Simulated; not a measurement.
## H_Cl (0) in a 54-atom cell of AgCl (Fm-3m)

How does the lattice of AgCl (Fm-3m) respond to H_Cl at charge 0, and which states lie at the filling edge? The model is a cell of 54 host atoms with 1 Cl taken out and 1 H put in.

Method: plane-wave PAW DFT, r2SCAN; relaxation and single points of a defect supercell.

## 1. Starting point

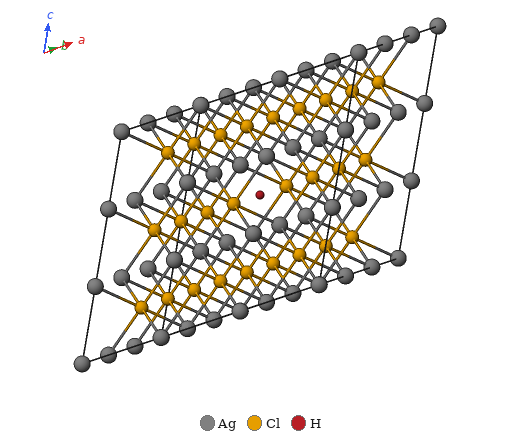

Start, viewed slightly off an axis; silver grey, chlorine orange, hydrogen red. Bonds to atoms that aren't drawn are left out. Some periodic images of atoms are drawn too.

The cell holds 54 atoms: 27 Ag, 26 Cl and 1 H. Its edges and angles: a = 11.763 Å, b = 11.763 Å, c = 11.763 Å, α = 60.0°, β = 60.0°, γ = 60.0°. It derives from AgCl (space group Fm-3m). Nearest the centre at fractional (0.500, 0.500, 0.500): H28 at 0.00 Å, Ag51 at 2.77 Å, Ag47 at 2.77 Å, Ag35 at 2.77 Å, Ag45 at 2.77 Å, Ag29 at 2.77 Å, Ag33 at 2.77 Å, Cl10 at 3.92 Å.

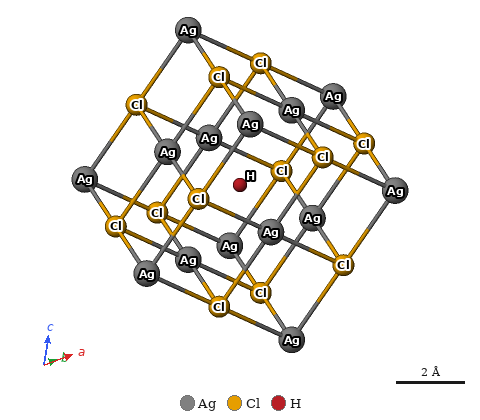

The atoms within 5 Å of the centre.

Coordinates:

```xyz
54
Lattice="0.0000 8.3180 8.3180 8.3180 0.0000 8.3180 8.3180 8.3180 0.0000" Properties=species:S:1:pos:R:3 pbc="T T T"
Ag    0.0000    0.0000    0.0000
Cl    2.7727    2.7727    2.7727
Ag    2.7727    2.7727    0.0000
Cl    5.5453    5.5453    2.7727
Ag    5.5453    5.5453    0.0000
Cl    8.3180    8.3180    2.7727
Ag    2.7727    0.0000    2.7727
Cl    5.5453    2.7727    5.5453
Ag    5.5453    2.7727    2.7727
Cl    8.3180    5.5453    5.5453
Ag    8.3180    5.5453    2.7727
Cl   11.0907    8.3180    5.5453
Ag    5.5453    0.0000    5.5453
Cl    8.3180    2.7727    8.3180
Ag    8.3180    2.7727    5.5453
Cl   11.0907    5.5453    8.3180
Ag   11.0907    5.5453    5.5453
Cl   13.8633    8.3180    8.3180
Ag    0.0000    2.7727    2.7727
Cl    2.7727    5.5453    5.5453
Ag    2.7727    5.5453    2.7727
Cl    5.5453    8.3180    5.5453
Ag    5.5453    8.3180    2.7727
Cl    8.3180   11.0907    5.5453
Ag    2.7727    2.7727    5.5453
Cl    5.5453    5.5453    8.3180
Ag    5.5453    5.5453    5.5453
H     8.3180    8.3180    8.3180
Ag    8.3180    8.3180    5.5453
Cl   11.0907   11.0907    8.3180
Ag    5.5453    2.7727    8.3180
Cl    8.3180    5.5453   11.0907
Ag    8.3180    5.5453    8.3180
Cl   11.0907    8.3180   11.0907
Ag   11.0907    8.3180    8.3180
Cl   13.8633   11.0907   11.0907
Ag    0.0000    5.5453    5.5453
Cl    2.7727    8.3180    8.3180
Ag    2.7727    8.3180    5.5453
Cl    5.5453   11.0907    8.3180
Ag    5.5453   11.0907    5.5453
Cl    8.3180   13.8633    8.3180
Ag    2.7727    5.5453    8.3180
Cl    5.5453    8.3180   11.0907
Ag    5.5453    8.3180    8.3180
Cl    8.3180   11.0907   11.0907
Ag    8.3180   11.0907    8.3180
Cl   11.0907   13.8633   11.0907
Ag    5.5453    5.5453   11.0907
Cl    8.3180    8.3180   13.8633
Ag    8.3180    8.3180   11.0907
Cl   11.0907   11.0907   13.8633
Ag   11.0907   11.0907   11.0907
Cl   13.8633   13.8633   13.8633
```

The host's dielectric constants go in as inputs: 5.33 for the electrons alone, 16.41 with the ions, computed on the host (DFPT, PBEsol, on the r2SCAN cell), and a cell off the functional's own equilibrium shifts the ionic part.

The cell's shortest repeat is 11.8 Å.

## 2. Geometry, r2SCAN

Random displacements of about 0.05 Å break the site symmetry at the start, so that the relaxation can reach a distorted minimum if there is one. Forces are taken at one point at (¼, ¼, ¼).

Input file q0.relax/input.yaml:

```yaml
crystal:
  lattice:
    - [0.0, 2.772663, 2.772663]
    - [2.772663, 0.0, 2.772663]
    - [2.772663, 2.772663, 0.0]
  atoms:
    - { symbol: Ag, position: [0.0, 0.0, 0.0] }
    - { symbol: Cl, position: [0.5, 0.5, 0.5] }
  supercell: [3, 3, 3]
  defects: [{ substitution: { at: 27, symbol: H } }]
basis:
  ecutwfc: 500
  xc_grid: 2
hamiltonian:
  xc: r2scan
  pseudopotentials: { kind: paw, paw: { folder: soft_1 } }
kpoints:
  mp_grid: { grid: [1, 1, 1], shift: [0.25, 0.25, 0.25] }
scf:
  occupations: { method: fixed }
  max_iter: 60
output:
  forces: true
  charged_corrections: { epsilon: 5.33, static_epsilon: 16.41 }
relax:
  f_tol: 0.02
  max_steps: 80
  random_displacement: { amplitude: 0.05, seed: 8269 }
checkpoint:
  write: "../q0.relax.run"
  compress: false
  write_wavefunctions: true
  write_every: 100000
```

The run is started by

```console
$ dft run input.yaml --threads 4 --pin off --max-ram 15073MiB --backend cpu --events-out ev --progress --plain --runs-dir out
```

Numbers of over 12 decimals in the logs are rounded to 6 here.

Log:

```text
[... repeated set-up lines and file paths are left out, and long positions are rounded to six places ...]
Engine: dft, x86_64-unknown-linux-gnu
Pseudopotentials: kind: paw
Pseudopotential: Ag, paw, valence charge 19, recommended cutoff 500 eV (meta_gga), soft_1/Ag.paw
Pseudopotential: Cl, paw, valence charge 7, recommended cutoff 500 eV (meta_gga), soft_1/Cl.paw
Pseudopotential: H, paw, valence charge 1, recommended cutoff 500 eV (meta_gga), soft_1/H.paw
Functional definition: r2SCAN
  parameter k0 = 0.174
  parameter k1 = 0.065
  parameter a1 = 4.9479
  exchange = r2scan_x(k0 = k0, k1 = k1, a1 = a1)
  correlation = r2scan_c
Crystal: 54 atoms, lattice volume = 1151.026 Å³
Basis set: ecut = 500 eV, 29123 PW (Γ), exchange–correlation on 180×180×180 points (8 copies of the dense FFT grid, shifted against one another)
Bands: 418, of which v1, the nominal top of the filled ones, is band 348 counted from 1 (347 counted from 0)
Symmetry: 1 space group operations
k-points: 1
Non-local potential: Ag, projectors of the file, l = 0: 3, l = 1: 2, l = 2: 2, l = 3: 1
Non-local potential: Cl, projectors of the file, l = 0: 2, l = 1: 2, l = 2: 1
Non-local potential: H, projectors of the file, l = 0: 2, l = 1: 1
PAW form: soft (Blöchl's): semilocal exchange-correlation on the pseudo side does not see the compensation charge
PAW frozen core: Ag, regenerated for the run's functional (the file was generated under x = pbe(κ = 0.804, μ = 0.219515), c = pbe(β = 0.066725))
PAW frozen core: Cl, regenerated for the run's functional (the file was generated under x = pbe(κ = 0.804, μ = 0.219515), c = pbe(β = 0.066725))
PAW one-centre angular grid: Ag, 590 points (default); XC on 160 Gauss nodes
PAW one-centre angular grid: Cl, 302 points (default); XC on 160 Gauss nodes
PAW one-centre angular grid: H, 302 points (default); XC on 160 Gauss nodes
Initial density: superposition of atomic densities (chi_scale 0.1, normalization cell), built separately for each of the 2 bonded fragments (scf.initial_density.interfragment_charge_transfer: auto; true builds it for the cell as a whole; [...]
Initial wavefunctions: pseudopotential atomic-orbital guess
Functional: x = r2scan, c = r2scan; τ floored in thin density (d = 2e-4 eV/Å³)
SCF iter   1: F=—  HF=-233543.855679 eV  |F-HF|=—  |Δ(HF+E_count)|=         —  Δρ=6.18e-2  dr2=5.72e1  dr2_τ=6.84e-1  ethr=3.10e-3  ⟨swp⟩=5.0  Hψ=1145  notcnv=0  defer=66
preconditioner: auto → Resta (q_TF=auto, 2.509 Å⁻¹)  ε∞=5.7  [insulator: Δε(μ)=2.101 eV  Ē_g=11.089 eV  n_scr=330 (ndim 8)  ℏωp=24.0 eV  f_vac=0.013  ε∞_Penn≈5.7]
SCF iter   2: F=—  HF=-233526.938436 eV  |F-HF|=—  |Δ(HF+E_count)|=    1.69e1  Δρ=1.78e-2  dr2=5.45e0  dr2_τ=6.08e-1  ethr=3.10e-3  ⟨swp⟩=3.0  Hψ=962  notcnv=0  defer=63
SCF iter   3: F=—  HF=-233525.943453 eV  |F-HF|=—  |Δ(HF+E_count)|=   9.95e-1  Δρ=7.36e-3  dr2=5.99e-1  dr2_τ=1.64e-2  ethr=7.82e-4  ⟨swp⟩=3.0  Hψ=597  notcnv=0  defer=68
SCF iter   4: F=—  HF=-233525.960287 eV  |F-HF|=—  |Δ(HF+E_count)|=   1.68e-2  Δρ=1.75e-3  dr2=3.69e-2  dr2_τ=2.21e-3  ethr=8.60e-5  ⟨swp⟩=4.0  Hψ=574  notcnv=0  defer=68
SCF iter   5: F=—  HF=-233525.964811 eV  |F-HF|=—  |Δ(HF+E_count)|=   4.52e-3  Δρ=4.19e-4  dr2=2.90e-3  dr2_τ=1.70e-4  ethr=5.29e-6  ⟨swp⟩=2.0  Hψ=602  notcnv=0  defer=68
SCF iter   6: F=—  HF=-233525.968155 eV  |F-HF|=—  |Δ(HF+E_count)|=   3.34e-3  Δρ=1.12e-4  dr2=1.35e-4  dr2_τ=9.78e-6  ethr=4.16e-7  ⟨swp⟩=2.0  Hψ=571  notcnv=0  defer=68
SCF iter   7: F=—  HF=-233525.968223 eV  |F-HF|=—  |Δ(HF+E_count)|=   6.74e-5  Δρ=5.30e-5  dr2=2.72e-5  dr2_τ=1.98e-6  ethr=1.94e-8  ⟨swp⟩=3.0  Hψ=695  notcnv=0  defer=68
SCF iter   8: F=-233525.968218 eV  HF=-233525.968218 eV  |F-HF|=3.42e-7  |Δ(HF+E_count)|=   4.53e-6  Δρ=1.61e-5  dr2=2.95e-6  dr2_τ=1.64e-7  ethr=1.44e-9  ⟨swp⟩=4.0  Hψ=1332  notcnv=0
SCF 1 converged in 8 iterations: F = -233525.968218 eV  dr2 = 2.95e-6
  greatest PAW one-centre occupation: 1.002 electrons in one spin orbital (limit 2), on the Ag atom at site 46 (counted from 0), in its partial waves of l = 0
relax step   1: F+E_penalty+E_count = -233525.96821791 eV  Δ(F+E_penalty+E_count) = +0.000e0 eV  max|allowed force component| = 5.661e-1 eV/Å  Δτ_max = 0.0000 Å  (8 SCF iters, dr2 threshold 1.00e-5 eV, accepted)
[... the SCF cycles and remarks between the steps are left out from here to the last step ...]
relax step   2: F+E_penalty+E_count = -233526.56116288 eV  Δ(F+E_penalty+E_count) = -5.929e-1 eV  max|allowed force component| = 5.610e-1 eV/Å  Δτ_max = 0.1945 Å  (6 SCF iters, dr2 threshold 2.00e-5 eV, accepted)
relax step   3: F+E_penalty+E_count = -233527.05695335 eV  Δ(F+E_penalty+E_count) = -4.958e-1 eV  max|allowed force component| = 6.261e-1 eV/Å  Δτ_max = 0.1952 Å  (6 SCF iters, dr2 threshold 1.97e-5 eV, accepted)
relax step   4: F+E_penalty+E_count = -233527.50115125 eV  Δ(F+E_penalty+E_count) = -4.442e-1 eV  max|allowed force component| = 5.087e-1 eV/Å  Δτ_max = 0.1951 Å  (5 SCF iters, dr2 threshold 1.00e-4 eV, accepted)
relax step   5: F+E_penalty+E_count = -233527.72342546 eV  Δ(F+E_penalty+E_count) = -2.223e-1 eV  max|allowed force component| = 3.916e-1 eV/Å  Δτ_max = 0.1939 Å  (6 SCF iters, dr2 threshold 1.00e-4 eV, accepted)
relax step   6: F+E_penalty+E_count = -233527.78747441 eV  Δ(F+E_penalty+E_count) = -6.405e-2 eV  max|allowed force component| = 3.674e-2 eV/Å  Δτ_max = 0.1339 Å  (5 SCF iters, dr2 threshold 9.09e-5 eV, accepted)
relax step   7: F+E_penalty+E_count = -233527.78749754 eV  Δ(F+E_penalty+E_count) = -2.313e-5 eV  max|allowed force component| = 3.351e-2 eV/Å  Δτ_max = 0.0000 Å  (4 SCF iters, accepted)
relax step   8: F+E_penalty+E_count = -233527.79284695 eV  Δ(F+E_penalty+E_count) = -5.349e-3 eV  max|allowed force component| = 3.785e-2 eV/Å  Δτ_max = 0.0690 Å  (7 SCF iters, accepted)
relax step   9: F+E_penalty+E_count = -233527.79708587 eV  Δ(F+E_penalty+E_count) = -4.239e-3 eV  max|allowed force component| = 9.946e-2 eV/Å  Δτ_max = 0.1901 Å  (7 SCF iters, dr2 threshold 1.19e-6 eV, accepted)
relax step  10: F+E_penalty+E_count = -233527.80134539 eV  Δ(F+E_penalty+E_count) = -4.260e-3 eV  max|allowed force component| = 6.655e-2 eV/Å  Δτ_max = 0.0498 Å  (5 SCF iters, dr2 threshold 9.89e-6 eV, accepted)
relax step  11: F+E_penalty+E_count = -233527.81779530 eV  Δ(F+E_penalty+E_count) = -1.645e-2 eV  max|allowed force component| = 3.926e-2 eV/Å  Δτ_max = 0.0875 Å  (7 SCF iters, dr2 threshold 1.98e-6 eV, accepted)
relax step  12: F+E_penalty+E_count = -233527.82131698 eV  Δ(F+E_penalty+E_count) = -3.522e-3 eV  max|allowed force component| = 3.989e-2 eV/Å  Δτ_max = 0.0726 Å  (6 SCF iters, dr2 threshold 5.36e-7 eV, accepted)
relax step  13: F+E_penalty+E_count = -233527.82519264 eV  Δ(F+E_penalty+E_count) = -3.876e-3 eV  max|allowed force component| = 6.512e-2 eV/Å  Δτ_max = 0.1950 Å  (7 SCF iters, dr2 threshold 5.54e-7 eV, accepted)
relax step  14: F+E_penalty+E_count = -233527.83619764 eV  Δ(F+E_penalty+E_count) = -1.101e-2 eV  max|allowed force component| = 3.528e-2 eV/Å  Δτ_max = 0.2000 Å  (6 SCF iters, dr2 threshold 4.24e-6 eV, accepted)
relax step  15: F+E_penalty+E_count = -233527.85240594 eV  Δ(F+E_penalty+E_count) = -1.621e-2 eV  max|allowed force component| = 2.596e-2 eV/Å  Δτ_max = 0.1592 Å  (8 SCF iters, accepted)
relax step  16: F+E_penalty+E_count = -233527.85183983 eV  Δ(F+E_penalty+E_count) = +5.661e-4 eV  max|allowed force component| = 1.745e-1 eV/Å  Δτ_max = 0.1950 Å  (8 SCF iters, rejected (line search))
relax step  17: F+E_penalty+E_count = -233527.86060944 eV  Δ(F+E_penalty+E_count) = -8.204e-3 eV  max|allowed force component| = 1.043e-2 eV/Å  Δτ_max = 0.0943 Å  (7 SCF iters, accepted)
relax step  18: F+E_penalty+E_count = -233527.86116555 eV  Δ(F+E_penalty+E_count) = -5.561e-4 eV  max|allowed force component| = 5.665e-2 eV/Å  Δτ_max = 0.0975 Å  (8 SCF iters, accepted)
relax step  19: F+E_penalty+E_count = -233527.86335507 eV  Δ(F+E_penalty+E_count) = -2.190e-3 eV  max|allowed force component| = 2.675e-2 eV/Å  Δτ_max = 0.0318 Å  (6 SCF iters, dr2 threshold 5.18e-7 eV, accepted)
SCF iter   1: F=—  HF=-233527.642023 eV  |F-HF|=—  |Δ(HF+E_count)|=         —  Δρ=1.46e-3  dr2=2.40e-2  dr2_τ=4.18e-1  ethr=3.31e-5  ⟨swp⟩=5.0  Hψ=1024  notcnv=0  defer=68
SCF iter   2: F=—  HF=-233527.862217 eV  |F-HF|=—  |Δ(HF+E_count)|=   2.20e-1  Δρ=5.34e-4  dr2=1.90e-3  dr2_τ=2.92e-4  ethr=3.45e-6  ⟨swp⟩=3.0  Hψ=816  notcnv=0  defer=68
SCF iter   3: F=—  HF=-233527.862263 eV  |F-HF|=—  |Δ(HF+E_count)|=   4.57e-5  Δρ=2.14e-4  dr2=2.62e-4  dr2_τ=4.52e-5  ethr=2.73e-7  ⟨swp⟩=2.0  Hψ=700  notcnv=0  defer=68
SCF iter   4: F=—  HF=-233527.862338 eV  |F-HF|=—  |Δ(HF+E_count)|=   7.50e-5  Δρ=6.38e-5  dr2=2.68e-5  dr2_τ=2.06e-6  ethr=3.76e-8  ⟨swp⟩=2.0  Hψ=699  notcnv=0  defer=66
SCF iter   5: F=—  HF=-233527.864685 eV  |F-HF|=—  |Δ(HF+E_count)|=   2.35e-3  Δρ=2.01e-5  dr2=4.60e-6  dr2_τ=3.93e-7  ethr=3.85e-9  ⟨swp⟩=2.0  Hψ=696  notcnv=0  defer=66
SCF iter   6: F=—  HF=-233527.864684 eV  |F-HF|=—  |Δ(HF+E_count)|=   2.29e-7  Δρ=7.77e-6  dr2=6.13e-7  dr2_τ=1.66e-8  ethr=6.62e-10  ⟨swp⟩=2.0  Hψ=695  notcnv=0  defer=66
SCF iter   7: F=-233527.864684 eV  HF=-233527.864684 eV  |F-HF|=7.48e-9  |Δ(HF+E_count)|=   1.03e-7  Δρ=1.61e-6  dr2=3.12e-8  dr2_τ=1.70e-9  ethr=1.44e-11  ⟨swp⟩=4.0  Hψ=1337  notcnv=0
SCF 20 converged in 7 iterations: F = -233527.864684 eV  dr2 = 3.12e-8
relax step  20: F+E_penalty+E_count = -233527.86468447 eV  Δ(F+E_penalty+E_count) = -1.329e-3 eV  max|allowed force component| = 8.377e-3 eV/Å  Δτ_max = 0.0270 Å  (7 SCF iters, accepted)
NSCF: frozen V_eff on 1 k-points
the band table was solved once a step of the walk had ended and its energy, with any forces and stress, was formed, with the checks that follow a solve (1682 applications of the Hamiltonian). They found nothing against the state; [...]
iter 1 solved again at ethr=4.55e-12 eV; its pass at ethr=3.10e-3 eV (dr2=3.17e-8 eV) is discarded
SCF iter   1: F=—  HF=-233527.864684 eV  |F-HF|=—  |Δ(HF+E_count)|=         —  Δρ=1.61e-6  dr2=3.12e-8  dr2_τ=1.70e-9  ethr=4.55e-12  ⟨swp⟩=2.0  Hψ=1162  notcnv=0
SCF iter   2: F=-233527.864684 eV  HF=-233527.864684 eV  |F-HF|=8.15e-10  |Δ(HF+E_count)|=  7.86e-10  Δρ=7.68e-7  dr2=1.09e-8  dr2_τ=3.50e-10  ethr=4.48e-12  ⟨swp⟩=3.0  Hψ=1115  notcnv=0
SCF 21 converged in 2 iterations: F = -233527.864684 eV  dr2 = 1.09e-8
NSCF: frozen V_eff on 1 k-points
the band table was solved once a step of the walk had ended and its energy, with any forces and stress, was formed, with the checks that follow a solve (1158 applications of the Hamiltonian). They found nothing against the state; [...]
SCF converged after 2 iterations
Free energy (F): -233527.864684 eV
Harris-Foulkes:  -233527.864684 eV  (|F-HF|=8.15e-10)
Internal energy: -233527.864684 eV  (E = F + TS)
E sigma→0 (E₀):  -233527.864684 eV
Fermi energy:    7.488008 eV
--- Per-component energies (eV) ---
  E_band       = -10535.178861
  E_kinetic    = 16666.559419
  E_local      = -85866.516174  (includes V_loc(G=0)·N_el)
  E_nonlocal   = 1772.724462
  E_hartree    = 39895.367410
  E_xc         = -6732.413392
  E_vxc        = -9257.220874  (∫ρ·V_xc dr)
  E_paw        = -124825.996519  (= ΣΔE_a)
  E_vpaw       = -14241.105395  (= ΣTr[D̂ρ^β])
  E_aug_tail   = 0.004672  (compensation charges beyond the density's cutoff)
  E_vtau       = 599.636777  (kinetic-family band-sum trace: ∫τ·v_τ [+ j·A + Jᵃ·Aᵃ] dr)
  E_ewald      = -74420.296730
  E_core_change = -17.297833  (= ΣΔE_core)
  E_smearing   = -0.000000  (= −TS)
  E_closure    = -0.000000  (closes the sum)
  Σ components = -233527.864684   (vs F -233527.864684, Δ=0.00e0)
--- Forces (eV/Å), atoms counted from 1 ---
  atom   1  Ag     0.00083489    -0.00283180     0.00004195
  atom   2  Cl    -0.00007599     0.00120713    -0.00004008
  [... 7 atoms left out ...]
  atom  10  Cl    -0.00073121     0.00147767    -0.00077070
  [... 1 atom left out ...]
  atom  12  Cl     0.00067373     0.00282702     0.00151708
  [... 3 atoms left out ...]
  atom  16  Cl    -0.00142466     0.00203190    -0.00007386
  [... 11 atoms left out ...]
  atom  28  H      0.00465806    -0.00262319    -0.00004732
  atom  29  Ag     0.00762696    -0.00301999    -0.00386332
  [... 3 atoms left out ...]
  atom  33  Ag     0.00068822    -0.00395700    -0.00167566
  [... 1 atom left out ...]
  atom  35  Ag     0.00391353    -0.00004105     0.00250991
  [... 9 atoms left out ...]
  atom  45  Ag    -0.00439577    -0.00380064     0.00153275
  [... 1 atom left out ...]
  atom  47  Ag     0.00354092     0.00720459    -0.00242588
  [... 3 atoms left out ...]
  atom  51  Ag     0.00491431    -0.00703711     0.00381678
  [... 3 atoms left out ...]
  max |Σ_I F_I| component: 2.01e-3 eV/Å
--- Band table (eV) ---
  k-point 0: bands = ["-85.8318", "-85.8308", "-85.2806", "-85.2800", [... 410 left out ...] "16.2565", "16.2921", "16.3120", "16.3767"]
--- Relaxed structure (20 steps of the walk, 19 accepted, 0 SCFs on fresh bases) ---
  F+E_penalty+E_count = -233527.86468447 eV   max|allowed force component| = 8.377e-3 eV/Å
  atoms:
    - { symbol: Ag, position: [-0.013393, 0.013832, -8.291243896611534e-5] }
    - { symbol: Cl, position: [0.169042, 0.167428, 0.165809] }
    [... 7 atoms left out ...]
    - { symbol: Cl, position: [0.181660, 0.488757, 0.509912] }
    [... 1 atom left out ...]
    - { symbol: Cl, position: [0.178365, 0.493081, 0.823013] }
    [... 3 atoms left out ...]
    - { symbol: Cl, position: [0.174106, 0.826235, 0.499745] }
    [... 11 atoms left out ...]
    - { symbol: H, position: [0.563949, 0.436340, 0.499439] }
    - { symbol: Ag, position: [0.388121, 0.419689, 0.597708] }
    [... 3 atoms left out ...]
    - { symbol: Ag, position: [0.343435, 0.655874, 0.340968] }
    [... 1 atom left out ...]
    - { symbol: Ag, position: [0.344384, 0.656798, 0.658488] }
    [... 9 atoms left out ...]
    - { symbol: Ag, position: [0.643957, 0.355288, 0.357851] }
    [... 1 atom left out ...]
    - { symbol: Ag, position: [0.644830, 0.356724, 0.641266] }
    [... 3 atoms left out ...]
    - { symbol: Ag, position: [0.580622, 0.612143, 0.401504] }
    [... 3 atoms left out ...]
```

It took 5.4 min on 4 threads of Intel Xeon 6975P-C (Granite Rapids), shared host; peak memory 4 GiB.

Step by step:

| step | energy less that of the first step (eV) | largest force component (eV/Å) |
| --- | --- | --- |
| 1 | 0.0000 | 0.5661 |
| 2 | -0.5929 | 0.5610 |
| 3 | -1.0887 | 0.6261 |
| 4 | -1.5329 | 0.5087 |
| 5 | -1.7552 | 0.3916 |
| 6 | -1.8193 | 0.0367 |
| 7 | -1.8193 | 0.0335 |
| 8 | -1.8246 | 0.0378 |
| 9 | -1.8289 | 0.0995 |
| 10 | -1.8331 | 0.0666 |
| 11 | -1.8496 | 0.0393 |
| 12 | -1.8531 | 0.0399 |
| 13 | -1.8570 | 0.0651 |
| 14 | -1.8680 | 0.0353 |
| 15 | -1.8842 | 0.0260 |
| 16 | -1.8836 | 0.1744 |
| 17 | -1.8924 | 0.0104 |
| 18 | -1.8929 | 0.0567 |
| 19 | -1.8951 | 0.0268 |
| 20 | -1.8965 | 0.0084 |

Relaxation step 16 was tried and not accepted.

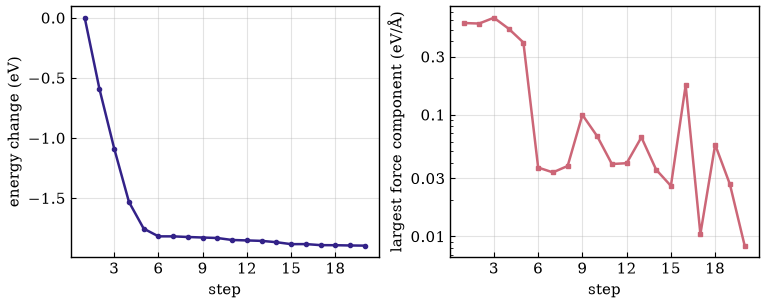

Energy and largest force along the relaxation.

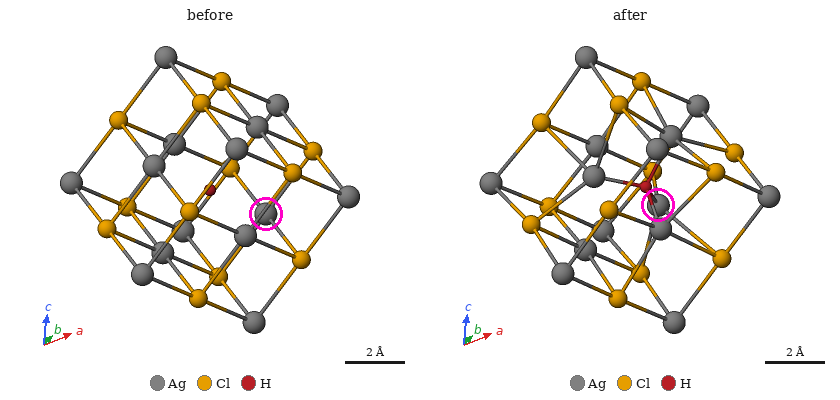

Before and after: the atoms that start within 5 Å of the centre. Ag51, which moves most, is ringed if it is among them.

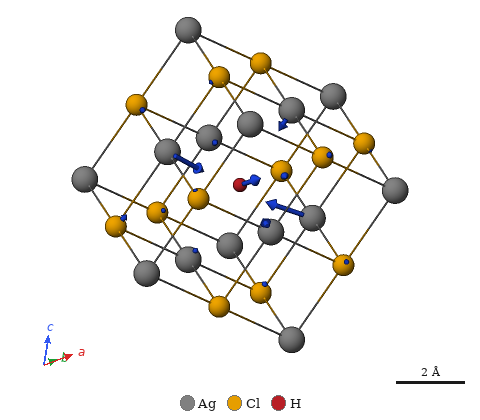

Displacements in the relaxation from the typed sites near the centre, exaggerated, the mean shift taken out; the longest in the cell stands for 1.19 Å.

The atoms that moved most (Å, from the sites as typed, ahead of the random displacement, the mean shift of all atoms taken out):

| atom | dx | dy | dz | length |
| --- | --- | --- | --- | --- |
| Ag51 | 0.112 | -0.145 | -1.172 | 1.186 |
| Ag29 | 0.143 | -0.114 | 1.171 | 1.185 |
| H28 | -0.536 | 0.531 | 0.000 | 0.755 |
| Ag47 | -0.019 | -0.389 | 0.010 | 0.390 |
| Ag45 | 0.385 | 0.019 | -0.009 | 0.385 |
| Cl38 | 0.365 | -0.020 | 0.021 | 0.366 |
| Cl42 | 0.020 | -0.363 | -0.022 | 0.364 |
| Cl50 | 0.060 | -0.100 | 0.253 | 0.278 |

The largest force component ends at 0.0084 eV/Å, within the tolerance of 0.02 eV/Å. The energy fell by 1.90 eV, counted from the randomly displaced start.

Neighbours of H28 at the end:

| atom | distance (Å) |
| --- | --- |
| Ag51 | 1.855 |
| Ag29 | 1.855 |
| Ag45 | 1.921 |
| Ag47 | 1.923 |
| Ag33 | 3.193 |
| Ag35 | 3.197 |
| Cl40 | 3.314 |
| Cl44 | 3.598 |
| Cl24 | 3.600 |
| Cl22 | 3.627 |
| Cl46 | 3.631 |

(Continued in part 2 of 2.)

[Logs are printed without paths, hosts, clocks, repeated set-up lines and the standing remarks that a program may print on its own settings, such as how far it seeks lower states.]

[Hosts, paths, dates, database ids (printed as entryN), source tags and the programs' standing remarks are cut or masked in the printed files.]

[A defect's name tells the site on which it was built; relaxed atoms can leave that site.]

[For some hosts the program warned that the k-mesh of the response run may be too coarse for force constants and the static dielectric constant; such warnings are not shown here.]
